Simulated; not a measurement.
## Preparing Li5SbO5 (C2/m) as a host crystal

Before any defect goes in: Li5SbO5 (C2/m) at rest, and how it screens a charge.

Program: an electronic-structure code. Level of theory: plane-wave PAW DFT, PBEsol; relaxation of the host's cell and atoms, in the first sound run; inputs show where later runs differ. Results are calculated unless marked as measured.

## (1) The starting structure

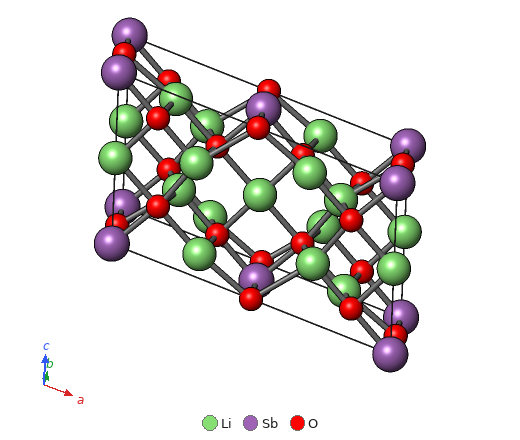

The starting structure, seen slightly off an axis (lithium green, antimony purple, oxygen red). This picture shows the conventional cell, with its axes. Some periodic images of atoms are drawn too.

## (2) Host cell relaxation

Lattice and positions are set free, within the symmetry that the program keeps.

The input, cell/input.yaml:

```yaml
crystal:
  lattice:
    - [4.8252962, -2.0017245, 0.0]
    - [4.8252962, 2.0017245, 0.0]
    - [-1.8742464, 0.0, 5.4701275]
  atoms:
    - { symbol: Li, position: [0.28698224, 0.28698224, 0.65604101] }
    - { symbol: Li, position: [0.0, 0.0, 0.5] }
    - { symbol: Li, position: [0.68897968, 0.68897968, 0.8593545] }
    - { symbol: Li, position: [0.31102032, 0.31102032, 0.1406455] }
    - { symbol: Li, position: [0.71301776, 0.71301776, 0.34395899] }
    - { symbol: Sb, position: [0.0, 0.0, 0.0] }
    - { symbol: O, position: [0.14507959, 0.14507959, 0.82634035] }
    - { symbol: O, position: [0.5, 0.5, 0.0] }
    - { symbol: O, position: [0.84249536, 0.84249536, 0.681695] }
    - { symbol: O, position: [0.15750464, 0.15750464, 0.318305] }
    - { symbol: O, position: [0.85492041, 0.85492041, 0.17365965] }
basis:
  ecutwfc: 420
  xc_grid: 2
hamiltonian:
  xc: pbesol
kpoints:
  mp_grid: { grid: [8, 8, 5] }
scf:
  occupations: { method: fixed }
  max_iter: 100
relax:
  f_tol: 0.005
  max_steps: 60
  cell: {}
output:
  forces: true
  stress: true
checkpoint:
  write: "../cell.run"
  compress: false
  write_wavefunctions: false
  write_every: 100000
```

The run is started by

```
$ dft run input.yaml --threads 8 --pin off --max-ram 17899MiB --backend cpu --events-out ev --progress --plain --runs-dir out
```

Numbers of over 12 decimals in the logs are rounded to 6 here.

Log:

```text
[... repeated set-up lines and file paths are left out, and long positions are rounded to six places ...]
Engine: dft, aarch64-unknown-linux-gnu
Pseudopotentials: kind: paw
Pseudopotential: Li, paw, valence charge 3, recommended cutoff 420 eV (normal), Li.paw
Pseudopotential: Sb, paw, valence charge 15, recommended cutoff 420 eV (normal), Sb.paw
Pseudopotential: O, paw, valence charge 6, recommended cutoff 420 eV (normal), O.paw
Functional definition: PBEsol
  exchange = pbesol_x
  correlation = pbesol_c
Crystal: 11 atoms, lattice volume = 105.671 Å³
Basis set: ecut = 420 eV, 2085 PW (Γ), exchange–correlation on 72×72×80 points (8 copies of the dense FFT grid, shifted against one another)
Bands: 41, of which v1, the nominal top of the filled ones, is band 30 counted from 1 (29 counted from 0)
Symmetry: 4 space group operations
Space group: C2/m (ITA 12), of the structure as read, at distance tolerance 4.7e-5 Å
k-points: 93 of 320
Non-local potential: Li, projectors of the file, l = 0: 3, l = 1: 2, l = 2: 1
Non-local potential: Sb, projectors of the file, l = 0: 2, l = 1: 2, l = 2: 2, l = 3: 2
Non-local potential: O, projectors of the file, l = 0: 2, l = 1: 2, l = 2: 1
PAW form: soft (Blöchl's): semilocal exchange-correlation on the pseudo side does not see the compensation charge
PAW frozen core: Sb, regenerated for the run's functional, and the local potential with it (the file was generated under x = pbe(κ = 0.804, μ = 0.219515), c = pbe(β = 0.066725))
PAW frozen core: O, regenerated for the run's functional, and the local potential with it (the file was generated under x = pbe(κ = 0.804, μ = 0.219515), c = pbe(β = 0.066725))
PAW one-centre angular grid: Li, 110 points (default); XC on 64 Gauss nodes
PAW one-centre angular grid: Sb, 590 points (default); XC on 64 Gauss nodes
PAW one-centre angular grid: O, 110 points (default); XC on 64 Gauss nodes
Initial density: superposition of atomic densities (neutral atoms: chi_scale 0, normalization atom), corrected by the library's trained network
Initial wavefunctions: pseudopotential atomic-orbital guess
Functional: x = pbesol(κ = 0.804, μ = 0.123457), c = pbesol(β = 0.046)
SCF iter   1: F=—  HF=-10235.656469 eV  |F-HF|=—  |Δ(HF+E_count)|=         —  Δρ=1.31e-2  dr2=1.42e-1  ethr=1.77e-3  ⟨swp⟩=4.5  Hψ=14430  notcnv=0  defer=827
preconditioner: auto → Resta (q_TF=auto, 2.483 Å⁻¹)  ε∞=3.3  [insulator: Δε(μ)=3.154 eV  Ē_g=15.093 eV  n_scr=24 (ndim 8)  ℏωp=22.8 eV  f_vac=0.088  ε∞_Penn≈3.3]
SCF iter   2: F=—  HF=-10235.613973 eV  |F-HF|=—  |Δ(HF+E_count)|=   4.25e-2  Δρ=2.31e-3  dr2=2.21e-3  ethr=2.37e-4  ⟨swp⟩=2.0  Hψ=5841  notcnv=0  defer=837
SCF iter   3: F=—  HF=-10235.613204 eV  |F-HF|=—  |Δ(HF+E_count)|=   7.69e-4  Δρ=9.48e-4  dr2=4.91e-4  ethr=3.69e-6  ⟨swp⟩=2.0  Hψ=6271  notcnv=0  defer=651
automatic band count: iteration 3 solves 39 bands in place of 41: the levels show a gap, and the empty bands left out lie too high to hold charge; the band table lists the bands solved (type scf.n_extra_bands for more)
SCF iter   4: F=—  HF=-10235.613190 eV  |F-HF|=—  |Δ(HF+E_count)|=   1.47e-5  Δρ=5.24e-4  dr2=2.28e-4  ethr=8.19e-7  ⟨swp⟩=2.0  Hψ=6277  notcnv=0  defer=643
SCF iter   5: F=—  HF=-10235.613156 eV  |F-HF|=—  |Δ(HF+E_count)|=   3.32e-5  Δρ=1.17e-4  dr2=1.26e-5  ethr=3.79e-7  ⟨swp⟩=2.0  Hψ=4638  notcnv=0  defer=415
SCF iter   6: F=—  HF=-10235.613200 eV  |F-HF|=—  |Δ(HF+E_count)|=   4.36e-5  Δρ=2.98e-5  dr2=8.37e-7  ethr=2.10e-8  ⟨swp⟩=2.0  Hψ=4592  notcnv=0  defer=357
SCF iter   7: F=—  HF=-10235.613200 eV  |F-HF|=—  |Δ(HF+E_count)|=   4.05e-7  Δρ=2.16e-5  dr2=4.25e-7  ethr=1.67e-10  ⟨swp⟩=5.0  Hψ=12702  notcnv=0
SCF iter   8: F=-10235.613200 eV  HF=-10235.613200 eV  |F-HF|=1.48e-8  |Δ(HF+E_count)|=   1.76e-8  Δρ=3.61e-6  dr2=1.69e-8  ethr=1.67e-10  ⟨swp⟩=3.0  Hψ=13172  notcnv=0
SCF 1 converged in 8 iterations: F = -10235.613200 eV  dr2 = 1.69e-8
  greatest PAW one-centre occupation: 1.000 electrons in one spin orbital (limit 2), on the Li atom at site 3 (counted from 0), in its partial waves of l = 0
relax step   1: F+E_penalty+E_count = -10235.61320039 eV  Δ(F+E_penalty+E_count) = +0.000e0 eV  max|allowed force component| = 1.370e-1 eV/Å  Δτ_max = 0.0000 Å  P = +1.593 GPa  Ω = 105.671 Å³  (8 SCF iters, dr2 threshold 1.00e-7 eV, accepted)
[... the SCF cycles and remarks between the steps are left out from here to the last step ...]
relax step   2: F+E_penalty+E_count = -10235.61648438 eV  Δ(F+E_penalty+E_count) = -3.284e-3 eV  max|allowed force component| = 2.639e-2 eV/Å  Δτ_max = 0.0043 Å  P = +0.530 GPa  Ω = 106.334 Å³  energy of the carried Pulay correction = -2.582e-3 eV  (6 SCF iters, dr2 threshold 1.10e-6 eV, accepted)
relax step   3: F+E_penalty+E_count = -10235.61575971 eV  Δ(F+E_penalty+E_count) = +7.247e-4 eV  max|allowed force component| = 1.520e-2 eV/Å  Δτ_max = 0.0028 Å  P = -0.000 GPa  Ω = 106.806 Å³  energy of the carried Pulay correction = -4.412e-3 eV  (5 SCF iters, dr2 threshold 1.10e-6 eV, accepted)
relax step   4: F+E_penalty+E_count = -10235.61577051 eV  Δ(F+E_penalty+E_count) = -1.080e-5 eV  max|allowed force component| = 1.056e-2 eV/Å  Δτ_max = 0.0037 Å  P = -0.043 GPa  Ω = 106.842 Å³  energy of the carried Pulay correction = -4.550e-3 eV  (7 SCF iters, dr2 threshold 1.59e-8 eV, accepted)
relax step   5: F+E_penalty+E_count = -10235.61585533 eV  Δ(F+E_penalty+E_count) = -8.482e-5 eV  max|allowed force component| = 3.011e-3 eV/Å  Δτ_max = 0.0022 Å  P = -0.012 GPa  Ω = 106.828 Å³  energy of the carried Pulay correction = -4.496e-3 eV  (6 SCF iters, dr2 threshold 2.60e-8 eV, accepted)
relax step   6: F+E_penalty+E_count = -10235.62056152 eV  Δ(F+E_penalty+E_count) = -4.706e-3 eV  max|allowed force component| = 2.993e-3 eV/Å  Δτ_max = 0.0000 Å  P = +0.059 GPa  Ω = 106.828 Å³  stress off target by 9.30e-2 GPa  SCF on the basis re-selected at this cell (its energy is not comparable with the rows above)  (6 SCF iters)
relax step   7: F+E_penalty+E_count = -10235.62035508 eV  Δ(F+E_penalty+E_count) = +2.064e-4 eV  max|allowed force component| = 9.493e-4 eV/Å  Δτ_max = 0.0006 Å  P = +0.001 GPa  Ω = 106.885 Å³  energy of the carried Pulay correction = -2.230e-4 eV  (5 SCF iters, dr2 threshold 2.16e-8 eV, accepted)
iter 1 solved again at ethr=4.84e-8 eV; its pass at ethr=3.10e-3 eV (dr2=2.91e-5 eV) is discarded
SCF iter   1: F=—  HF=-10235.620549 eV  |F-HF|=—  |Δ(HF+E_count)|=         —  Δρ=2.68e-5  dr2=3.12e-8  ethr=4.84e-8  ⟨swp⟩=3.0  Hψ=23446  notcnv=0  defer=834
SCF iter   2: F=—  HF=-10235.620596 eV  |F-HF|=—  |Δ(HF+E_count)|=   4.72e-5  Δρ=1.35e-5  dr2=9.73e-9  ethr=5.20e-11  ⟨swp⟩=2.7  Hψ=6541  notcnv=0  defer=819
SCF iter   3: F=—  HF=-10235.620599 eV  |F-HF|=—  |Δ(HF+E_count)|=   2.16e-6  Δρ=5.01e-6  dr2=3.18e-9  ethr=1.62e-11  ⟨swp⟩=2.0  Hψ=4542  notcnv=0  defer=819
SCF iter   4: F=—  HF=-10235.620599 eV  |F-HF|=—  |Δ(HF+E_count)|=   3.26e-7  Δρ=6.63e-7  dr2=5.12e-10  ethr=5.30e-12  ⟨swp⟩=2.0  Hψ=4606  notcnv=0  defer=819
SCF iter   5: F=—  HF=-10235.620599 eV  |F-HF|=—  |Δ(HF+E_count)|=   2.18e-9  Δρ=5.09e-7  dr2=1.43e-10  ethr=1.00e-12  ⟨swp⟩=2.0  Hψ=4781  notcnv=0  defer=819
SCF iter   6: F=-10235.620599 eV  HF=-10235.620599 eV  |F-HF|=3.64e-11  |Δ(HF+E_count)|=   2.87e-9  Δρ=1.77e-7  dr2=2.50e-11  ethr=1.00e-12  ⟨swp⟩=4.1  Hψ=11577  notcnv=0
SCF 8 converged in 6 iterations: F = -10235.620599 eV  dr2 = 2.50e-11
relax step   8: F+E_penalty+E_count = -10235.62059889 eV  Δ(F+E_penalty+E_count) = -2.438e-4 eV  max|allowed force component| = 9.450e-4 eV/Å  Δτ_max = 0.0000 Å  P = +0.003 GPa  Ω = 106.885 Å³  stress off target by 8.22e-3 GPa  SCF on the basis re-selected at this cell (its energy is not comparable with the rows above)  (6 SCF iters)
basis re-selected at this cell: Δ(F+E_penalty+E_count) = -2.438e-4 eV, ΔP = +0.002 GPa vs the last step (what re-selecting the basis moved, of the pressure what is left beyond the Pulay correction that the steps carried, after the strain that the cell walked [...]
SCF converged after 6 iterations
Free energy (F): -10235.620599 eV
Harris-Foulkes:  -10235.620599 eV  (|F-HF|=3.64e-11)
Internal energy: -10235.620599 eV  (E = F + TS)
E sigma→0 (E₀):  -10235.620599 eV
Fermi energy:    5.010213 eV
--- Per-component energies (eV) ---
  E_band       = -634.628911
  E_kinetic    = 1204.001569
  E_local      = -4519.559310  (includes V_loc(G=0)·N_el)
  E_nonlocal   = 450.277341
  E_hartree    = 1809.585391
  E_xc         = -560.089865
  E_vxc        = -640.343008  (∫ρ·V_xc dr)
  E_paw        = -5369.884271  (= ΣΔE_a)
  E_vpaw       = -748.188561  (= ΣTr[D̂ρ^β])
  E_aug_tail   = 0.012292  (compensation charges beyond the density's cutoff)
  E_ewald      = -3250.472043
  E_core_change = 0.508297  (= ΣΔE_core)
  E_smearing   = -0.000000  (= −TS)
  E_closure    = -0.000000  (closes the sum)
  Σ components = -10235.620599   (vs F -10235.620599, Δ=0.00e0)
--- Forces (eV/Å), atoms counted from 1 ---
  atom   1  Li    -0.00044694     0.00000000     0.00037597
  atom   2  Li     0.00000000     0.00000000     0.00000000
  atom   3  Li     0.00022068    -0.00000000     0.00078711
  atom   4  Li    -0.00022068     0.00000000    -0.00078711
  atom   5  Li     0.00044694    -0.00000000    -0.00037597
  atom   6  Sb    -0.00000000     0.00000000     0.00000000
  atom   7  O     -0.00043344     0.00000000    -0.00094498
  atom   8  O      0.00000000     0.00000000     0.00000000
  atom   9  O     -0.00002042    -0.00000000    -0.00062366
  atom  10  O      0.00002042     0.00000000     0.00062366
  atom  11  O      0.00043344    -0.00000000     0.00094498
  max |Σ_I F_I| component: 3.25e-19 eV/Å
--- Stress (GPa, compression-positive) ---
        0.002676       0.000000       0.001487
        0.000000       0.008222      -0.000000
        0.001486      -0.000000      -0.001506
  P = ⅓ Tr σ = 0.0031 GPa (0.031 kbar)
--- Relaxed structure (6 steps of the walk, 6 accepted, 2 SCFs on fresh bases) ---
  F+E_penalty+E_count = -10235.62059889 eV   max|allowed force component| = 9.450e-4 eV/Å   (the final SCF, on the basis selected at the relaxed cell)
  cell:  # Å, volume = 106.8850 Å³
    - [4.836260, -2.014288, -0.002135]
    - [4.836260, 2.014288, -0.002135]
    - [-1.880925, -3.707624776331391e-18, 5.486825]
  atoms:
    - { symbol: Li, position: [0.288323, 0.288323, 0.657093] }
    - { symbol: Li, position: [1.3877787807814457e-17, 1.3877787807814457e-17, 0.5] }
    - { symbol: Li, position: [0.688548, 0.688548, 0.860028] }
    - { symbol: Li, position: [0.311452, 0.311452, 0.139972] }
    - { symbol: Li, position: [0.711677, 0.711677, 0.342907] }
    - { symbol: Sb, position: [0, 0, 0] }
    - { symbol: O, position: [0.145027, 0.145027, 0.825762] }
    - { symbol: O, position: [0.5, 0.5, 0.0] }
    - { symbol: O, position: [0.842089, 0.842089, 0.681462] }
    - { symbol: O, position: [0.157911, 0.157911, 0.318538] }
    - { symbol: O, position: [0.854973, 0.854973, 0.174238] }
```

It took 16 s on 8 threads of Arm Neoverse V2, shared host; peak memory 0.78 GiB; 2 min of CPU time.

Relaxation path:

| step | energy less that of the first step (eV) | largest force component (eV/Å) | pressure (GPa) | volume (Å³) |
| --- | --- | --- | --- | --- |
| 1 | 0.0000 | 0.1370 | 1.59 | 105.67 |
| 2 | -0.0033 | 0.0264 | 0.53 | 106.33 |
| 3 | -0.0026 | 0.0152 | 0.00 | 106.81 |
| 4 | -0.0026 | 0.0106 | -0.04 | 106.84 |
| 5 | -0.0027 | 0.0030 | -0.01 | 106.83 |
| 6 | -0.0074 | 0.0030 | 0.06 | 106.83 |
| 7 | -0.0072 | 0.0009 | 0.00 | 106.88 |
| 8* | -0.0074 | 0.0009 | 0.00 | 106.88 |

Relaxation steps marked * repeat the geometry before them on a plane-wave basis chosen anew for their cell, so energy and pressure can jump there. The log counts 2 steps on a newly chosen plane-wave basis, not all of them marked here; energy and pressure can jump at such steps.

The run keeps the 4 symmetry operations that it works with, so distortions that break them were not tested.

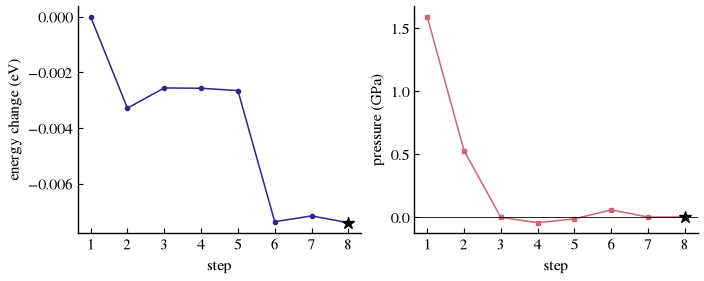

Energy and pressure along the relaxation. Stars mark steps on a basis chosen anew.

| cell as run | before | after | change |
| --- | --- | --- | --- |
| a (Å) | 5.224 | 5.239 | +0.3 % |
| b (Å) | 5.224 | 5.239 | +0.3 % |
| c (Å) | 5.782 | 5.800 | +0.3 % |
| α (°) | 107.42 | 107.44 | +0.0 % |
| β (°) | 107.42 | 107.44 | +0.0 % |
| γ (°) | 45.06 | 45.22 | +0.4 % |
| volume (Å³/atom) | 9.61 | 9.72 | +1.1 % |

The atoms that moved most (Å, as changes of fractional coordinates times the final cell):

| atom | dx | dy | dz | length |
| --- | --- | --- | --- | --- |
| Li1 | 0.011 | 0.000 | 0.006 | 0.012 |
| Li5 | -0.011 | 0.000 | -0.006 | 0.012 |
| Li4 | 0.005 | 0.000 | -0.004 | 0.007 |
| Li3 | -0.005 | 0.000 | 0.004 | 0.007 |

This step gave:

```yaml
pressure: 0.003131 GPa
```

The relaxation ends with a largest force component of 9.4e-4 eV/Å and a pressure of 0.00 GPa.

(Continued in part 2 of 3.)

[Logs are printed without paths, hosts, clocks, repeated set-up lines and the standing remarks that a program may print on its own settings, such as how far it seeks lower states.]

[Hosts, paths, dates, database ids (printed as entryN), source tags and the programs' standing remarks are cut or masked in the printed files.]

[Runs of the host that timed out are not shown.]

[For some hosts the program warned that the k-mesh of the response run may be too coarse for force constants and the static dielectric constant; such warnings are not always shown.]
